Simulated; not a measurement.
# V_F-Lu_Mg in MgF2 (P4_2/mnm), charge +1

Wanted: the geometry of V_F-Lu_Mg at charge +1 in MgF2 (P4_2/mnm), and the states that it brings. We take a cell of 72 host atoms with 1 site emptied and Lu put on another atom's site.

Method: plane-wave PAW DFT, PBEsol; relaxation and single points of a defect supercell at fixed charge in a uniform background.

## 1. Starting point

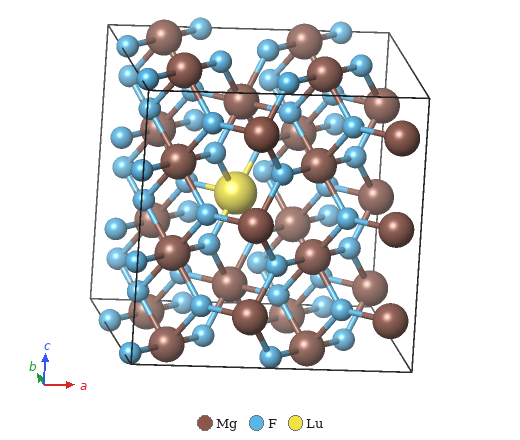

The starting structure, seen slightly off an axis (magnesium brown, fluorine blue, lutetium yellow). Some periodic images of atoms are drawn too.

The cell holds 71 atoms: 23 Mg, 47 F and 1 Lu. Its edges and angles: a = 9.279 Å, b = 9.279 Å, c = 9.191 Å, α = 90.0°, β = 90.0°, γ = 90.0°. It derives from MgF2 (space group P4_2/mnm). Nearest the centre at fractional (0.326, 0.674, 0.500): Lu25 at 1.00 Å, F28 at 2.24 Å, F32 at 2.24 Å, F27 at 2.24 Å, F34 at 2.24 Å, Mg61 at 2.75 Å, Mg67 at 2.75 Å, F29 at 2.99 Å. The cell carries charge +1.

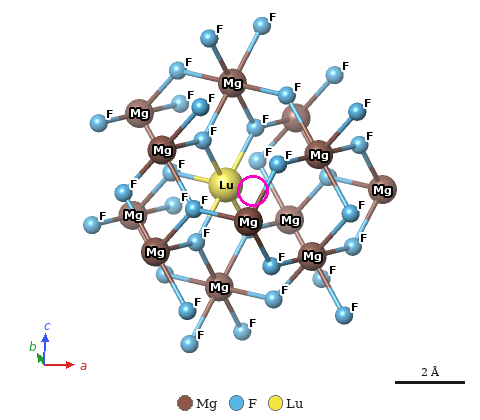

The atoms within 5 Å of the centre. A ring marks the centre wherever it is empty.

The host's dielectric constants go in as inputs: (2.03, 2.03, 2.06) for the electrons alone, (5.73, 5.73, 4.84) with the ions, from a response run on this crystal (DFPT, PBEsol) at that run's own cell.

The cell's shortest repeat is 9.2 Å.

The total moment is held at 1 μB.

## 2. Relaxation, PBEsol

Each atom starts 0.05 Å or so off its site in a random direction: a symmetric start keeps its symmetry, and would miss off-centre moves and Jahn–Teller distortions. Forces are taken at one point at (¼, ¼, ¼). The cell holds 1 electron fewer than the neutral one, with a uniform background that keeps it neutral on the whole. The electron count is odd, so at least one spin is unpaired; this run locks the moment at 1 μB.

Contents of qp1_M1.relax/input.yaml:

```yaml
crystal:
  lattice:
    - [9.27873723, 0.0, 0.0]
    - [0.0, 9.27873723, 0.0]
    - [0.0, 0.0, 9.19092355]
  atoms:
    - { symbol: Mg, position: [0.25, 0.25, 0.16666667] }
    - { symbol: Mg, position: [0.0, 0.0, 0.0] }
    - { symbol: F, position: [0.34826869, 0.34826869, 0.0] }
    - { symbol: F, position: [0.40173131, 0.09826869, 0.16666667] }
    - { symbol: F, position: [0.15173131, 0.15173131, 0.0] }
    - { symbol: F, position: [0.09826869, 0.40173131, 0.16666667] }
    - { symbol: Mg, position: [0.25, 0.25, 0.5] }
    - { symbol: Mg, position: [0.0, 0.0, 0.33333333] }
    - { symbol: F, position: [0.34826869, 0.34826869, 0.33333333] }
    - { symbol: F, position: [0.40173131, 0.09826869, 0.5] }
    - { symbol: F, position: [0.15173131, 0.15173131, 0.33333333] }
    - { symbol: F, position: [0.09826869, 0.40173131, 0.5] }
    - { symbol: Mg, position: [0.25, 0.25, 0.83333333] }
    - { symbol: Mg, position: [0.0, 0.0, 0.66666667] }
    - { symbol: F, position: [0.34826869, 0.34826869, 0.66666667] }
    - { symbol: F, position: [0.40173131, 0.09826869, 0.83333333] }
    - { symbol: F, position: [0.15173131, 0.15173131, 0.66666667] }
    - { symbol: F, position: [0.09826869, 0.40173131, 0.83333333] }
    - { symbol: Mg, position: [0.25, 0.75, 0.16666667] }
    - { symbol: Mg, position: [0.0, 0.5, 0.0] }
    - { symbol: F, position: [0.34826869, 0.84826869, 0.0] }
    - { symbol: F, position: [0.40173131, 0.59826869, 0.16666667] }
    - { symbol: F, position: [0.15173131, 0.65173131, 0.0] }
    - { symbol: F, position: [0.09826869, 0.90173131, 0.16666667] }
    - { symbol: Lu, position: [0.25, 0.75, 0.5] }
    - { symbol: Mg, position: [0.0, 0.5, 0.33333333] }
    - { symbol: F, position: [0.34826869, 0.84826869, 0.33333333] }
    - { symbol: F, position: [0.15173131, 0.65173131, 0.33333333] }
    - { symbol: F, position: [0.09826869, 0.90173131, 0.5] }
    - { symbol: Mg, position: [0.25, 0.75, 0.83333333] }
    - { symbol: Mg, position: [0.0, 0.5, 0.66666667] }
    - { symbol: F, position: [0.34826869, 0.84826869, 0.66666667] }
    - { symbol: F, position: [0.40173131, 0.59826869, 0.83333333] }
    - { symbol: F, position: [0.15173131, 0.65173131, 0.66666667] }
    - { symbol: F, position: [0.09826869, 0.90173131, 0.83333333] }
    - { symbol: Mg, position: [0.75, 0.25, 0.16666667] }
    - { symbol: Mg, position: [0.5, 0.0, 0.0] }
    - { symbol: F, position: [0.84826869, 0.34826869, 0.0] }
    - { symbol: F, position: [0.90173131, 0.09826869, 0.16666667] }
    - { symbol: F, position: [0.65173131, 0.15173131, 0.0] }
    - { symbol: F, position: [0.59826869, 0.40173131, 0.16666667] }
    - { symbol: Mg, position: [0.75, 0.25, 0.5] }
    - { symbol: Mg, position: [0.5, 0.0, 0.33333333] }
    - { symbol: F, position: [0.84826869, 0.34826869, 0.33333333] }
    - { symbol: F, position: [0.90173131, 0.09826869, 0.5] }
    - { symbol: F, position: [0.65173131, 0.15173131, 0.33333333] }
    - { symbol: F, position: [0.59826869, 0.40173131, 0.5] }
    - { symbol: Mg, position: [0.75, 0.25, 0.83333333] }
    - { symbol: Mg, position: [0.5, 0.0, 0.66666667] }
    - { symbol: F, position: [0.84826869, 0.34826869, 0.66666667] }
    - { symbol: F, position: [0.90173131, 0.09826869, 0.83333333] }
    - { symbol: F, position: [0.65173131, 0.15173131, 0.66666667] }
    - { symbol: F, position: [0.59826869, 0.40173131, 0.83333333] }
    - { symbol: Mg, position: [0.75, 0.75, 0.16666667] }
    - { symbol: Mg, position: [0.5, 0.5, 0.0] }
    - { symbol: F, position: [0.84826869, 0.84826869, 0.0] }
    - { symbol: F, position: [0.90173131, 0.59826869, 0.16666667] }
    - { symbol: F, position: [0.65173131, 0.65173131, 0.0] }
    - { symbol: F, position: [0.59826869, 0.90173131, 0.16666667] }
    - { symbol: Mg, position: [0.75, 0.75, 0.5] }
    - { symbol: Mg, position: [0.5, 0.5, 0.33333333] }
    - { symbol: F, position: [0.84826869, 0.84826869, 0.33333333] }
    - { symbol: F, position: [0.90173131, 0.59826869, 0.5] }
    - { symbol: F, position: [0.65173131, 0.65173131, 0.33333333] }
    - { symbol: F, position: [0.59826869, 0.90173131, 0.5] }
    - { symbol: Mg, position: [0.75, 0.75, 0.83333333] }
    - { symbol: Mg, position: [0.5, 0.5, 0.66666667] }
    - { symbol: F, position: [0.84826869, 0.84826869, 0.66666667] }
    - { symbol: F, position: [0.90173131, 0.59826869, 0.83333333] }
    - { symbol: F, position: [0.65173131, 0.65173131, 0.66666667] }
    - { symbol: F, position: [0.59826869, 0.90173131, 0.83333333] }
  host:
    repeats: [2, 2, 3]
    atoms:
      - { symbol: Mg, position: [0.5, 0.5, 0.5] }
      - { symbol: Mg, position: [0.0, 0.0, 0.0] }
      - { symbol: F, position: [0.69653738, 0.69653738, 0.0] }
      - { symbol: F, position: [0.80346262, 0.19653738, 0.5] }
      - { symbol: F, position: [0.30346262, 0.30346262, 0.0] }
      - { symbol: F, position: [0.19653738, 0.80346262, 0.5] }
total_charge: 1
basis:
  ecutwfc: 420
  xc_grid: 2
hamiltonian:
  xc: pbesol
  pseudopotentials: { kind: paw, paw: { folder: soft_1 }, xc_functional: pbe }
kpoints:
  mp_grid: { grid: [1, 1, 1], shift: [0.25, 0.25, 0.25] }
magnetization:
  spin_polarized: true
  initial_magnetization: 1
  spin_locking: { lock_magnetization: hard }
scf:
  occupations: { method: fixed }
  max_iter: 80
output:
  forces: true
  charged_corrections:
    epsilon: [2.03, 2.03, 2.06]
    static_epsilon: [5.73, 5.73, 4.84]
    defect_position: [0.325866, 0.674134, 0.5]
relax:
  f_tol: 0.02
  max_steps: 80
  random_displacement: { amplitude: 0.05, seed: 590 }
checkpoint:
  write: "../qp1_M1.relax.run"
  compress: false
  write_wavefunctions: true
  write_every: 100000
```

Started as:

```
dft run input.yaml --threads 4 --pin off --max-ram 15073MiB --backend cpu --events-out ev --progress --plain --runs-dir out
```

Numbers of over 12 decimals in the logs are rounded to 6 here.

The program printed:

```text
[... repeated set-up lines and file paths are left out, and long positions are rounded to six places ...]
Engine: dft, aarch64-unknown-linux-gnu
Pseudopotentials: kind: paw
Pseudopotential: Mg, paw, valence charge 10, recommended cutoff 420 eV (normal), soft_1/Mg.paw
Pseudopotential: F, paw, valence charge 7, recommended cutoff 420 eV (normal), soft_1/F.paw
Pseudopotential: Lu, paw, valence charge 25, recommended cutoff 420 eV (normal), soft_1/Lu.paw
Functional definition: PBEsol
  exchange = pbesol_x
  correlation = pbesol_c
Crystal: 71 atoms, lattice volume = 791.292 Å³
Basis set: ecut = 420 eV, 15483 PW (Γ), exchange–correlation on 128×128×128 points (8 copies of the dense FFT grid, shifted against one another)
Bands: 363, of which v1, the nominal top of the filled ones, is band 292 counted from 1 (291 counted from 0)
Symmetry: 1 space group operations
k-points: 1
Non-local potential: Mg, projectors of the file, l = 0: 3, l = 1: 2, l = 2: 1
Non-local potential: F, projectors of the file, l = 0: 2, l = 1: 2, l = 2: 1
Non-local potential: Lu, projectors of the file, l = 0: 3, l = 1: 2, l = 2: 2, l = 3: 3
PAW form: soft (Blöchl's): semilocal exchange-correlation on the pseudo side does not see the compensation charge
PAW frozen core: Mg, regenerated for the run's functional, and the local potential with it (the file was generated under x = pbe(κ = 0.804, μ = 0.219515), c = pbe(β = 0.066725))
PAW frozen core: F, regenerated for the run's functional, and the local potential with it (the file was generated under x = pbe(κ = 0.804, μ = 0.219515), c = pbe(β = 0.066725))
PAW frozen core: Lu, regenerated for the run's functional, and the local potential with it (the file was generated under x = pbe(κ = 0.804, μ = 0.219515), c = pbe(β = 0.066725))
PAW one-centre angular grid: Mg, 110 points (default); XC on 64 Gauss nodes
PAW one-centre angular grid: F, 110 points (default); XC on 64 Gauss nodes
PAW one-centre angular grid: Lu, 590 points (default); XC on 64 Gauss nodes
Initial density: superposition of atomic densities (chi_scale 0.1, normalization cell, long waves kept (reshape's long-wave potential 0.84 eV rms))
Starting moments: Σ|m| = 1 μB on 71 of 71 sites
Initial wavefunctions: pseudopotential atomic-orbital guess
Functional: x = pbesol(κ = 0.804, μ = 0.123457), c = pbesol(β = 0.046)
SCF iter   1: F=—  HF=-96401.609739 eV  |F-HF|=—  |Δ(HF+E_count)|=         —  Δρ=1.03e-1 (↑9.79e-2 ↓1.03e-1)  dr2=6.54e2  dr2_m=1.91e-1  M=1.000 μB ∫|m|=1.055 μB  β_m=0.30  ethr=3.10e-3  ⟨swp⟩=3.0  Hψ=2272  notcnv=0  defer=136
preconditioner: auto → Resta (q_TF=auto, 2.593 Å⁻¹)  ε∞=3.1  [insulator: Δε(μ)=0.028 eV  Ē_g=17.965 eV  n_scr=250 (ndim 8)  ℏωp=26.1 eV  f_vac=0.004  ε∞_Penn≈3.1]
spin=Collinear: Resta preconditioning applied to the charge; magnetization (m = ρ↑ − ρ↓) channel mixes plain (no charge-response kernel on spin).
SCF iter   2: F=—  HF=-96346.594975 eV  |F-HF|=—  |Δ(HF+E_count)|=    5.50e1  Δρ=4.21e-2 (↑3.98e-2 ↓4.21e-2)  dr2=3.95e1  dr2_m=1.09e-1  M=1.000 μB ∫|m|=1.064 μB  β_m=0.30  ethr=3.10e-3  ⟨swp⟩=4.0  Hψ=1641  notcnv=0  defer=136
SCF iter   3: F=—  HF=-96337.301462 eV  |F-HF|=—  |Δ(HF+E_count)|=    9.29e0  Δρ=2.72e-2 (↑2.57e-2 ↓2.72e-2)  dr2=1.87e1  dr2_m=6.05e-2  M=1.000 μB ∫|m|=1.057 μB  β_m=0.47  ethr=3.10e-3  ⟨swp⟩=5.0  Hψ=1269  notcnv=0  defer=138
SCF iter   4: F=—  HF=-96333.539971 eV  |F-HF|=—  |Δ(HF+E_count)|=    3.76e0  Δρ=9.98e-3 (↑9.79e-3 ↓9.98e-3)  dr2=3.26e0  dr2_m=8.16e-3  M=1.000 μB ∫|m|=1.034 μB  β_m=0.49  ethr=3.10e-3  ⟨swp⟩=2.5  Hψ=1328  notcnv=0  defer=139
SCF iter   5: F=—  HF=-96332.804990 eV  |F-HF|=—  |Δ(HF+E_count)|=   7.35e-1  Δρ=3.50e-3 (↑3.44e-3 ↓3.50e-3)  dr2=5.33e-1  dr2_m=1.05e-3  M=1.000 μB ∫|m|=1.028 μB  β_m=0.53  ethr=5.59e-4  ⟨swp⟩=3.0  Hψ=1304  notcnv=0  defer=139
SCF iter   6: F=—  HF=-96332.698459 eV  |F-HF|=—  |Δ(HF+E_count)|=   1.07e-1  Δρ=2.16e-3 (↑2.16e-3 ↓2.04e-3)  dr2=9.72e-2  dr2_m=3.09e-4  M=1.000 μB ∫|m|=1.019 μB  β_m=0.68  ethr=9.15e-5  ⟨swp⟩=3.0  Hψ=1375  notcnv=0  defer=139
SCF iter   7: F=—  HF=-96332.695623 eV  |F-HF|=—  |Δ(HF+E_count)|=   2.84e-3  Δρ=4.78e-4 (↑4.73e-4 ↓4.78e-4)  dr2=6.99e-3  dr2_m=1.01e-5  M=1.000 μB ∫|m|=1.018 μB  β_m=0.70  ethr=1.67e-5  ⟨swp⟩=4.0  Hψ=1140  notcnv=0  defer=139
SCF iter   8: F=—  HF=-96332.700556 eV  |F-HF|=—  |Δ(HF+E_count)|=   4.93e-3  Δρ=2.42e-4 (↑2.38e-4 ↓2.42e-4)  dr2=2.26e-3  dr2_m=3.03e-6  M=1.000 μB ∫|m|=1.018 μB  β_m=0.85  ethr=1.20e-6  ⟨swp⟩=2.0  Hψ=1326  notcnv=0  defer=139
SCF iter   9: F=—  HF=-96332.701559 eV  |F-HF|=—  |Δ(HF+E_count)|=   1.00e-3  Δρ=1.69e-4 (↑1.68e-4 ↓1.69e-4)  dr2=6.80e-4  dr2_m=6.79e-7  M=1.000 μB ∫|m|=1.018 μB  β_m=0.80  ethr=3.87e-7  ⟨swp⟩=3.0  Hψ=1136  notcnv=0  defer=139
SCF iter  10: F=—  HF=-96332.701426 eV  |F-HF|=—  |Δ(HF+E_count)|=   1.33e-4  Δρ=4.32e-5 (↑4.32e-5 ↓4.15e-5)  dr2=3.62e-5  dr2_m=1.50e-7  M=1.000 μB ∫|m|=1.018 μB  β_m=0.78  ethr=1.17e-7  ⟨swp⟩=2.5  Hψ=1136  notcnv=0  defer=139
SCF iter  11: F=-96332.701426 eV  HF=-96332.701430 eV  |F-HF|=3.66e-6  |Δ(HF+E_count)|=   3.46e-6  Δρ=1.79e-5 (↑1.79e-5 ↓1.72e-5)  dr2=8.81e-6  dr2_m=1.71e-8  M=1.000 μB ∫|m|=1.018 μB  ethr=1.72e-9  ⟨swp⟩=4.0  Hψ=2284  notcnv=0
SCF 1 converged in 11 iterations: F = -96332.701426 eV  dr2 = 8.81e-6
  greatest PAW one-centre occupation: 1.000 electrons in one spin orbital (limit 2), on the Mg atom at site 48 (counted from 0), in its partial waves of l = 0
relax step   1: F+E_penalty+E_count = -96332.70142624 eV  Δ(F+E_penalty+E_count) = +0.000e0 eV  max|allowed force component| = 2.101e0 eV/Å  Δτ_max = 0.0000 Å  (11 SCF iters, dr2 threshold 1.00e-5 eV, accepted)
[... the SCF cycles and remarks between the steps are left out from here to the last step ...]
relax step   2: F+E_penalty+E_count = -96333.70980935 eV  Δ(F+E_penalty+E_count) = -1.008e0 eV  max|allowed force component| = 7.039e-1 eV/Å  Δτ_max = 0.0918 Å  (6 SCF iters, dr2 threshold 1.00e-4 eV, accepted)
relax step   3: F+E_penalty+E_count = -96334.17573950 eV  Δ(F+E_penalty+E_count) = -4.659e-1 eV  max|allowed force component| = 2.303e-1 eV/Å  Δτ_max = 0.0867 Å  (7 SCF iters, dr2 threshold 3.10e-5 eV, accepted)
relax step   4: F+E_penalty+E_count = -96334.17489649 eV  Δ(F+E_penalty+E_count) = +8.430e-4 eV  max|allowed force component| = 4.078e-1 eV/Å  Δτ_max = 0.1120 Å  (7 SCF iters, dr2 threshold 5.68e-6 eV, rejected (line search))
relax step   5: F+E_penalty+E_count = -96334.19552405 eV  Δ(F+E_penalty+E_count) = -1.978e-2 eV  max|allowed force component| = 7.092e-2 eV/Å  Δτ_max = 0.0308 Å  (9 SCF iters, accepted)
relax step   6: F+E_penalty+E_count = -96334.19959708 eV  Δ(F+E_penalty+E_count) = -4.073e-3 eV  max|allowed force component| = 5.681e-3 eV/Å  Δτ_max = 0.0118 Å  (7 SCF iters, dr2 threshold 4.77e-7 eV, accepted)
iter 1 solved again at ethr=3.19e-11 eV; its pass at ethr=3.10e-3 eV (dr2=1.86e-7 eV) is discarded
SCF iter   1: F=—  HF=-96334.199597 eV  |F-HF|=—  |Δ(HF+E_count)|=         —  Δρ=3.18e-6 (↑3.10e-6 ↓3.18e-6)  dr2=1.86e-7  dr2_m=1.90e-10  M=1.000 μB ∫|m|=1.022 μB  β_m=0.30  ethr=3.19e-11  ⟨swp⟩=1.0  Hψ=1786  notcnv=0  defer=134
SCF iter   2: F=-96334.199597 eV  HF=-96334.199597 eV  |F-HF|=3.56e-8  |Δ(HF+E_count)|=   2.96e-8  Δρ=2.22e-6 (↑2.15e-6 ↓2.22e-6)  dr2=9.48e-8  dr2_m=1.10e-10  M=1.000 μB ∫|m|=1.022 μB  ethr=1.72e-11  ⟨swp⟩=2.5  Hψ=2233  notcnv=0
SCF 7 converged in 2 iterations: F = -96334.199597 eV  dr2 = 9.48e-8
relax step   7: F+E_penalty+E_count = -96334.19959712 eV  Δ(F+E_penalty+E_count) = -3.669e-8 eV  max|allowed force component| = 5.671e-3 eV/Å  Δτ_max = 0.0000 Å  (2 SCF iters, accepted)
NSCF: frozen V_eff on 1 k-points
the band table was solved once a step of the walk had ended and its energy, with any forces and stress, was formed, with the checks that follow a solve (2851 applications of the Hamiltonian). They found nothing against the state; [...]
SCF converged after 2 iterations
Magnetization: 1.0000 μB (292.0000 up, 291.0000 down)
Absolute magnetization: 1.0176 μB (∫|ρ↑−ρ↓|, with the PAW one-centre terms)
Spin contamination: 0.0011 ħ² per cell (⟨S²⟩ above its minimum at these occupations)
Per-site moments (μB) at R_I (Å): [(0.000238581, 0.819974), (2.474756467563801e-5, 0.818871), (0.00026022, 0.819953), [... 68 left out ...]
Free energy (F): -96334.199597 eV
Harris-Foulkes:  -96334.199597 eV  (|F-HF|=3.56e-8)
Internal energy: -96334.199597 eV  (E = F + TS)
E sigma→0 (E₀):  -96334.199597 eV
Fermi energy:    7.016304 (↑ 7.016304, ↓ 2.443750) eV
--- Per-component energies (eV) ---
  E_band       = -9543.815618
  E_kinetic    = 11389.662587
  E_local      = -71868.032962  (includes V_loc(G=0)·N_el)
  E_nonlocal   = 9290.992161
  E_hartree    = 25718.849516
  E_xc         = -4404.180479
  E_vxc        = -5674.169966  (∫ρ·V_xc dr)
  E_paw        = -23286.336033  (= ΣΔE_a)
  E_vpaw       = -4119.997092  (= ΣTr[D̂ρ^β])
  E_aug_tail   = 0.029346  (compensation charges beyond the density's cutoff)
  E_ewald      = -43179.724257
  E_core_change = 4.540523  (= ΣΔE_core)
  E_smearing   = -0.000000  (= −TS)
  E_closure    = -0.000000  (closes the sum)
  E_deformation_potential = 13.157059  (in the stress; not in F)
  Σ components = -96334.199597   (vs F -96334.199597, Δ=0.00e0)
--- Forces (eV/Å), atoms counted from 1 ---
  atom   1  Mg     0.00009795    -0.00022397     0.00063405
  atom   2  Mg     0.00214761    -0.00239644    -0.00037339
  [... 16 atoms left out ...]
  atom  19  Mg    -0.00141315    -0.00087306    -0.00298740
  [... 5 atoms left out ...]
  atom  25  Lu    -0.00252769     0.00486287     0.00319838
  [... 1 atom left out ...]
  atom  27  F     -0.00146005     0.00425282    -0.00304155
  atom  28  F     -0.00378475     0.00238439    -0.00133160
  atom  29  F      0.00027724     0.00065789    -0.00098056
  [... 2 atoms left out ...]
  atom  32  F     -0.00232413     0.00208552     0.00091052
  atom  33  F      0.00013271    -0.00122922     0.00161570
  atom  34  F     -0.00275860     0.00175315     0.00225598
  [... 26 atoms left out ...]
  atom  61  Mg     0.00177469    -0.00157373    -0.00371746
  [... 5 atoms left out ...]
  atom  67  Mg     0.00314289    -0.00256073     0.00395527
  [... 4 atoms left out ...]
  max |Σ_I F_I| component: 1.04e-3 eV/Å
--- Charged-cell corrections in eV (Makov–Payne, q = +1.000 e, ε = [5.730, 5.730, 4.840]) ---
  F (periodic)     = -96334.199597  (uncorrected; the corrections below are reported, never added to it)
  E_corr1          = +0.406973  (monopole, q²α_M/2ε̄L, of the cell on which ε is isotropic)
  F Makov-Payne    = -96333.792624  (F + E_corr1; no measured alignment; for a localised charge, not one spread in a band: unchecked)
  no potential alignment in this run, which stands beside a crystal: run the host's input off dft write-host-input, and read the two finished runs by dft place-levels (neither reads a slab, a wire or a sheet, whose cell leaves a vacuum)
--- Band table (eV) ---
  k-point 0 ↑: bands = ["-68.0915", "-68.0891", "-68.0155", "-68.0147", [... 355 left out ...] "17.9930", "17.9993", "18.0202", "18.0438"]
  k-point 0 ↓: bands = ["-68.0914", "-68.0890", "-67.9999", "-67.9992", [... 355 left out ...] "18.0161", "18.0213", "18.0285", "18.0563"]
--- Relaxed structure (7 steps of the walk, 6 accepted, 0 SCFs on fresh bases) ---
  F+E_penalty+E_count = -96334.19959712 eV   max|allowed force component| = 5.671e-3 eV/Å
  atoms:
    - { symbol: Mg, position: [0.248622, 0.250381, 0.166386] }
    - { symbol: Mg, position: [-0.000375, -8.674909263264505e-5, 0.000346] }
    [... 16 atoms left out ...]
    - { symbol: Mg, position: [0.249063, 0.750567, 0.157844] }
    [... 5 atoms left out ...]
    - { symbol: Lu, position: [0.260026, 0.739300, 0.500321] }
    [... 1 atom left out ...]
    - { symbol: F, position: [0.351690, 0.850487, 0.322377] }
    - { symbol: F, position: [0.149022, 0.647813, 0.322210] }
    - { symbol: F, position: [0.096475, 0.902969, 0.500346] }
    [... 2 atoms left out ...]
    - { symbol: F, position: [0.351620, 0.850545, 0.678309] }
    - { symbol: F, position: [0.400637, 0.598974, 0.832578] }
    - { symbol: F, position: [0.148974, 0.647866, 0.678455] }
    [... 26 atoms left out ...]
    - { symbol: Mg, position: [0.505428, 0.494106, 0.328394] }
    [... 5 atoms left out ...]
    - { symbol: Mg, position: [0.505391, 0.494152, 0.672210] }
    [... 4 atoms left out ...]
```

It took 3 min on 4 threads of Arm Neoverse V2, shared host; peak memory 3.2 GiB.

(Continued in part 2 of 2.)

[Logs are printed without paths, hosts, clocks, repeated set-up lines and the standing remarks that a program may print on its own settings, such as how far it seeks lower states.]

[Hosts, paths, dates, database ids (printed as entryN), source tags and the programs' standing remarks are cut or masked in the printed files.]

[A defect's name tells the site on which it was built; relaxed atoms can leave that site.]

[For some hosts the program warned that the k-mesh of the response run may be too coarse for force constants and the static dielectric constant; such warnings are not shown here.]
